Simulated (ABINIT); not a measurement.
**Hubbard response calculation of TaCo (part 1 of 3)**

TaCo (2 atoms in the cell), computed with Kohn-Sham DFT of a periodic cell, LDA, DFT+U, JTH PAW LDA v2.0, spin-polarised (ABINIT 10.8.3).

The structure derives from a Materials Project entry.

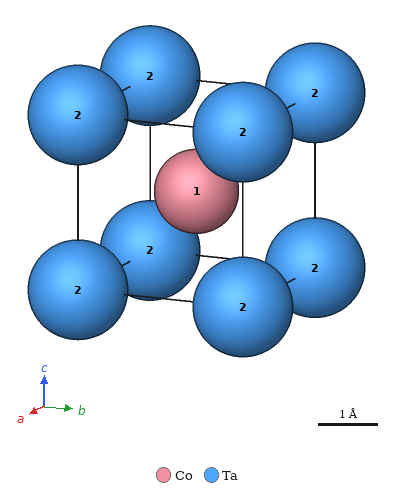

Figure 1. The input geometry (spheres-only view of the cell of the calculation, seen slightly off an axis; atoms are numbered from 1 in the order of the input). An atom can appear more than once, as a periodic image.

Input file
```
# Datasets
ndtset 3

# Pseudopotentials
pp_dirpath "./"
pseudos "Co.LDA_PW-JTH.xml, Ta.LDA_PW-JTH.xml"

# Structure
acell 3*1.0 Angstrom
rprim
     3.0683990000     0.0000000000     0.0000000000
     0.0000000000     3.0683990000     0.0000000000
     0.0000000000     0.0000000000     3.0683990000
ntypat 2
znucl 27 73
natom 2
typat 1 2
xred
            1/2            1/2            1/2
            0.0            0.0            0.0

# Plane-wave basis
ecut 22.0
pawecutdg 44.0

# k points
kptopt 2
ngkpt 4 4 4
nshiftk 1
shiftk 0.0 0.0 0.0

# Exchange and correlation
ixc 7

# Bands and occupations
nband 20
occopt 4
tsmear 0.1 eV

# Spin
nsppol 2
spinat
     0.0000000000     0.0000000000     2.0000000000
     0.0000000000     0.0000000000     0.0000000000
nsym 1

# DFT+U
usepawu 1
lpawu 2 -1
upawu 0.0 0.0 eV
jpawu 0.0 0.0 eV
dmatpuopt 1

# SCF cycle
nstep 120
tolvrs 1.0e-9

# Output
prteig 0
prtebands 0
prtden 0
prtwf 0

# Linear response
irdwfk 1
macro_uj 1
pawujat 1
pawujv1 -0.1 eV
pawujv2 0.05 eV
pawujv3 0.1 eV
```

File gs.abi
```
# Pseudopotentials
pp_dirpath "./"
pseudos "Co.LDA_PW-JTH.xml, Ta.LDA_PW-JTH.xml"

# Structure
acell 3*1.0 Angstrom
rprim
     3.0683990000     0.0000000000     0.0000000000
     0.0000000000     3.0683990000     0.0000000000
     0.0000000000     0.0000000000     3.0683990000
ntypat 2
znucl 27 73
natom 2
typat 1 2
xred
            1/2            1/2            1/2
            0.0            0.0            0.0

# Plane-wave basis
ecut 22.0
pawecutdg 44.0

# k points
kptopt 2
ngkpt 4 4 4
nshiftk 1
shiftk 0.0 0.0 0.0

# Exchange and correlation
ixc 7

# Bands and occupations
nband 20
occopt 4
tsmear 0.1 eV

# Spin
nsppol 2
spinat
     0.0000000000     0.0000000000     2.0000000000
     0.0000000000     0.0000000000     0.0000000000
nsym 1

# DFT+U
usepawu 1
lpawu 2 -1
upawu 0.0 0.0 eV
jpawu 0.0 0.0 eV
dmatpuopt 1

# SCF cycle
nstep 120
tolvrs 1.0e-9

# Output
prteig 0
prtebands 0
prtden 0
```

Run as:
```bash
abinit gs.abi > log 2>&1
ln -s gso_WFK runi_DS1_WFK
ln -s gso_WFK runi_DS2_WFK
ln -s gso_WFK runi_DS3_WFK
abinit run.abi > log 2>&1
lruj runo_DS1_LRUJ.nc runo_DS2_LRUJ.nc runo_DS3_LRUJ.nc > lruj.log 2>&1
```

Log
```
.Version 10.8.3 of ABINIT
 DATASET    1 : space group P1 (#  1); Bravais aP (primitive triclinic)
================================================================================
 Values of the parameters that define the memory need for DATASET  1.
     intxc =       0    ionmov =       0      iscf =      17    lmnmax =      18
     lnmax =       6     mgfft =      27  mpssoang =       3    mqgrid =    3001
     natom =       2  nloc_mem =       2    nspden =       2   nspinor =       1
    nsppol =       2      nsym =       1    n1xccc =       1    ntypat =       2
    occopt =       4   xclevel =       1
       mpw =         968          nfft =       19683          nkpt =          36
 PAW method is used; the additional fine FFT grid is defined by:
   mgfftf=        36    nfftf =     46656
================================================================================
================================================================================

 DATASET    2 : space group P1 (#  1); Bravais aP (primitive triclinic)
================================================================================
 Values of the parameters that define the memory need for DATASET  2.
     intxc =       0    ionmov =       0      iscf =      17    lmnmax =      18
     lnmax =       6     mgfft =      27  mpssoang =       3    mqgrid =    3001
     natom =       2  nloc_mem =       2    nspden =       2   nspinor =       1
    nsppol =       2      nsym =       1    n1xccc =       1    ntypat =       2
    occopt =       4   xclevel =       1
       mpw =         968          nfft =       19683          nkpt =          36
 PAW method is used; the additional fine FFT grid is defined by:
   mgfftf=        36    nfftf =     46656
================================================================================
================================================================================

 DATASET    3 : space group P1 (#  1); Bravais aP (primitive triclinic)
================================================================================
 Values of the parameters that define the memory need for DATASET  3.
     intxc =       0    ionmov =       0      iscf =      17    lmnmax =      18
     lnmax =       6     mgfft =      27  mpssoang =       3    mqgrid =    3001
     natom =       2  nloc_mem =       2    nspden =       2   nspinor =       1
    nsppol =       2      nsym =       1    n1xccc =       1    ntypat =       2
    occopt =       4   xclevel =       1
       mpw =         968          nfft =       19683          nkpt =          36
 PAW method is used; the additional fine FFT grid is defined by:
   mgfftf=        36    nfftf =     46656
================================================================================
================================================================================

--------------------------------------------------------------------------------
------------- Echo of variables that govern the present computation ------------
--------------------------------------------------------------------------------
 -outvars: echo values of preprocessed input variables --------
            acell      1.8897261259E+00  1.8897261259E+00  1.8897261259E+00 Bohr
              amu      5.89332000E+01  1.80947900E+02
         atvshift1      -0.00367   -0.00367   -0.00367   -0.00367   -0.00367
                        -0.00367   -0.00367   -0.00367   -0.00367   -0.00367
                         0.00000    0.00000    0.00000    0.00000    0.00000
                         0.00000    0.00000    0.00000    0.00000    0.00000
         atvshift2       0.00184    0.00184    0.00184    0.00184    0.00184
                         0.00184    0.00184    0.00184    0.00184    0.00184
                         0.00000    0.00000    0.00000    0.00000    0.00000
                         0.00000    0.00000    0.00000    0.00000    0.00000
         atvshift3       0.00367    0.00367    0.00367    0.00367    0.00367
                         0.00367    0.00367    0.00367    0.00367    0.00367
                         0.00000    0.00000    0.00000    0.00000    0.00000
                         0.00000    0.00000    0.00000    0.00000    0.00000
           diemix      4.50000000E-01
        dmatpuopt           1
             ecut      2.20000000E+01 Hartree
           irdwfk           1
              ixc           7
           jdtset        1    2    3
           kptopt           2
         kptrlatt        4    0    0      0    4    0      0    0    4
          kptrlen      2.31937350E+01
            lpawu           2      -1
         macro_uj        1
            natom           2
            nband          20
        natvshift        5
           ndtset           3
            ngfft          27      27      27
          ngfftdg          36      36      36
             nkpt          36
           nspden           2
           nsppol           2
            nstep         120
             nsym           1
           ntypat           2
           occopt           4
        pawecutdg      4.40000000E+01 Hartree
           pawujv1    -3.6749322176E-03 Hartree
           pawujv2     1.8374661088E-03 Hartree
           pawujv3     3.6749322176E-03 Hartree
           prtden           0
        prtebands           0
           prteig           0
            prtwf           0
            rprim      3.0683990000E+00  0.0000000000E+00  0.0000000000E+00
                       0.0000000000E+00  3.0683990000E+00  0.0000000000E+00
                       0.0000000000E+00  0.0000000000E+00  3.0683990000E+00
          spgroup           1
           spinat      0.0000000000E+00  0.0000000000E+00  2.0000000000E+00
                       0.0000000000E+00  0.0000000000E+00  0.0000000000E+00
           tolvrs      1.00000000E-09
           tsmear      3.67493222E-03 Hartree
            typat      1  2
          usepawu           1
           useylm           1
           xangst      1.5341995000E+00  1.5341995000E+00  1.5341995000E+00
                       0.0000000000E+00  0.0000000000E+00  0.0000000000E+00
            xcart      2.8992168775E+00  2.8992168775E+00  2.8992168775E+00
                       0.0000000000E+00  0.0000000000E+00  0.0000000000E+00
             xred      5.0000000000E-01  5.0000000000E-01  5.0000000000E-01
                       0.0000000000E+00  0.0000000000E+00  0.0000000000E+00
            znucl       27.00000   73.00000

================================================================================

 chkinp: Checking input parameters for consistency, jdtset=   1.

 chkinp: Checking input parameters for consistency, jdtset=   2.

 chkinp: Checking input parameters for consistency, jdtset=   3.

================================================================================
== DATASET  1 ==================================================================

--- !DatasetInfo
iteration_state: {dtset: 1, }
dimensions: {natom: 2, nkpt: 36, mband: 20, nsppol: 2, nspinor: 1, nspden: 2, mpw: 968, }
cutoff_energies: {ecut:  22.0, pawecutdg:  44.0, }
electrons: {nelect:   3.00000000E+01, charge:   0.00000000E+00, occopt:   4.00000000E+00, tsmear:   3.67493222E-03, }
meta: {optdriver: 0, ionmov: 0, optcell: 0, iscf: 17, paral_kgb: 0, }
...

 Exchange-correlation functional for the present dataset will be:
  LDA: Perdew-Wang 92 LSD fit to Ceperley-Alder data - ixc=7
  J.P.Perdew and Y.Wang, PRB 45, 13244 (1992)

 Real(R)+Recip(G) space primitive vectors, cartesian coordinates (Bohr,Bohr^-1):
 R(1)=  5.7984338  0.0000000  0.0000000  G(1)=  0.1724604  0.0000000  0.0000000
 R(2)=  0.0000000  5.7984338  0.0000000  G(2)=  0.0000000  0.1724604  0.0000000
 R(3)=  0.0000000  0.0000000  5.7984338  G(3)=  0.0000000  0.0000000  0.1724604
 Unit cell volume ucvol=  1.9495398E+02 bohr^3
 Angles (23,13,12)=  9.00000000E+01  9.00000000E+01  9.00000000E+01 degrees

 Coarse grid specifications (used for wave-functions):

 getcut: wavevector=  0.0000  0.0000  0.0000  ngfft=  27  27  27
         ecut(hartree)=     22.000   => boxcut(ratio)=   2.12367

 Fine grid specifications (used for densities):

 getcut: wavevector=  0.0000  0.0000  0.0000  ngfft=  36  36  36
         ecut(hartree)=     44.000   => boxcut(ratio)=   2.07922

--- Pseudopotential description ------------------------------------------------
- pspini: atom type   1  psp file is ./Co.LDA_PW-JTH.xml
 Pseudopotential format is: paw10
 basis_size (lnmax)=  6 (lmn_size= 18), orbitals=   0   0   1   1   2   2
 Spheres core radius: rc_sph= 2.10903434
 Shapefunction is SIN type: shapef(r)=[sin(pi*r/rshp)/(pi*r/rshp)]**2
 Radius for shape functions =  1.60384542
 Compensation charge density is not taken into account in XC energy/potential

- pspini: atom type   2  psp file is ./Ta.LDA_PW-JTH.xml
 Pseudopotential format is: paw10
 basis_size (lnmax)=  6 (lmn_size= 18), orbitals=   0   0   1   1   2   2
 Spheres core radius: rc_sph= 2.41973345
 Shapefunction is SIN type: shapef(r)=[sin(pi*r/rshp)/(pi*r/rshp)]**2
 Radius for shape functions =  2.11065461
 Compensation charge density is not taken into account in XC energy/potential

   2.70797176E+03                                ecore*ucvol(ha*bohr**3)
--------------------------------------------------------------------------------

-inwffil : will read wavefunctions from disk file runi_DS1_WFK

 ******************************************
 DFT+U Method used: FLL
 ******************************************

================================================================================

--- !BeginCycle
iteration_state: {dtset: 1, }
solver: {iscf: 17, nstep: 120, nline: 4, wfoptalg: 10, }
tolerances: {tolvrs: 1.00E-09, }
...

     iter   Etot(hartree)      deltaE(h)  residm     nres2   difmagsph maxmagsph
 ETOT  1  -205.81562028439    -2.058E+02 6.556E-05 1.055E-01 3.461E-01 3.461E-01
 ETOT  2  -205.81634562150    -7.253E-04 6.660E-05 1.141E+00 1.690E-02 3.292E-01
 ETOT  3  -205.81550966202     8.360E-04 3.098E-04 6.279E-03 2.360E-02 3.528E-01
 ETOT  4  -205.81553872777    -2.907E-05 6.063E-05 2.307E-04 6.750E-04 3.522E-01
 ETOT  5  -205.81553880247    -7.470E-08 2.380E-05 3.258E-04 1.885E-04 3.523E-01
 ETOT  6  -205.81553867944     1.230E-07 1.360E-05 2.337E-04 1.274E-04 3.522E-01
 ETOT  7  -205.81553858502     9.443E-08 9.128E-06 7.256E-05 9.382E-05 3.523E-01
 ETOT  8  -205.81553854122     4.379E-08 1.152E-05 2.565E-06 1.286E-04 3.524E-01
 ETOT  9  -205.81553854270    -1.482E-09 5.318E-06 3.870E-07 3.398E-05 3.525E-01
 ETOT 10  -205.81553854308    -3.752E-10 5.250E-06 4.040E-07 2.276E-05 3.525E-01
 ETOT 11  -205.81553854332    -2.367E-10 3.239E-06 9.432E-07 1.233E-05 3.525E-01
 ETOT 12  -205.81553854274     5.744E-10 2.343E-06 6.068E-09 1.994E-05 3.525E-01
 ETOT 13  -205.81553854277    -2.879E-11 1.933E-06 5.553E-09 1.020E-05 3.525E-01
 ETOT 14  -205.81553854277     3.467E-12 1.080E-06 2.164E-10 8.389E-06 3.525E-01

 At SCF step   14       nres2   =  2.16E-10 < tolvrs=  1.00E-09 =>converged.

 Cartesian components of stress tensor (hartree/bohr^3)
  sigma(1 1)=  6.01298754E-04  sigma(3 2)= -1.14711341E-10
  sigma(2 2)=  6.01298660E-04  sigma(3 1)=  8.18577226E-11
  sigma(3 3)=  6.01298218E-04  sigma(2 1)= -1.97894094E-10

--- !ResultsGS
iteration_state: {dtset: 1, }
comment   : Summary of ground state results
lattice_vectors:
- [  5.7984338,   0.0000000,   0.0000000, ]
- [  0.0000000,   5.7984338,   0.0000000, ]
- [  0.0000000,   0.0000000,   5.7984338, ]
lattice_lengths: [   5.79843,    5.79843,    5.79843, ]
lattice_angles: [ 90.000,  90.000,  90.000, ] # degrees, (23, 13, 12)
lattice_volume:   1.9495398E+02
convergence: {deltae:  3.467E-12, res2:  2.164E-10, residm:  1.080E-06, diffor: null, }
etotal    :  -2.05815539E+02
entropy   :   0.00000000E+00
fermie    :   2.39481801E-01
cartesian_stress_tensor: # hartree/bohr^3
- [  6.01298754E-04,  -1.97894094E-10,   8.18577226E-11, ]
- [ -1.97894094E-10,   6.01298660E-04,  -1.14711341E-10, ]
- [  8.18577226E-11,  -1.14711341E-10,   6.01298218E-04, ]
pressure_GPa:  -1.7691E+01
xred      :
- [  5.0000E-01,   5.0000E-01,   5.0000E-01, Co]
- [  0.0000E+00,   0.0000E+00,   0.0000E+00, Ta]
cartesian_forces: # hartree/bohr
- [  3.76209737E-09,  -1.29768353E-09,   3.44433182E-09, ]
- [ -3.76209737E-09,   1.29768353E-09,  -3.44433182E-09, ]
force_length_stats: {min:   5.26315313E-09, max:   5.26315313E-09, mean:   5.26315313E-09, }
...

 Integrated electronic and magnetization densities in atomic spheres:
 ------------------------------------------------------------------------------------------------------------
 Radius=ratsph(iatom), smearing ratsm=  0.0000. Diff(up-dn)=approximate z local magnetic moment.
    Atom    Radius    up_density   dn_density  Total(up+dn)  Diff(up-dn)
    1 Co   2.10903     8.006382     7.653832     15.660213     0.352550
    2 Ta   2.41973     5.334872     5.218973     10.553845     0.115899
 ------------------------------------------------------------------------------------------------------------
  Sum:                13.341253    12.872805     26.214058     0.468449
 Total magnetization (from the atomic spheres):                0.468449
 Total magnetization (exact up - dn):                          0.510448

 ---------- DFT+U DATA ---------------------------------------------------

 ====== For Atom     1, occupations for correlated orbitals. lpawu =   2

 Atom   1. Occ. for lpawu and for spin  1 =   3.25915
 Atom   1. Occ. for lpawu and for spin  2 =   2.95773
 => On atom   1,  local Mag. for lpawu is       -0.301419

 == Occupation matrix for correlated orbitals:
```

Timing: the ABINIT run behind this (2 atoms in its input) took 1.9 min of wall time on one thread of Intel Xeon 6975P-C (Granite Rapids). The host was shared, so the time is rough.
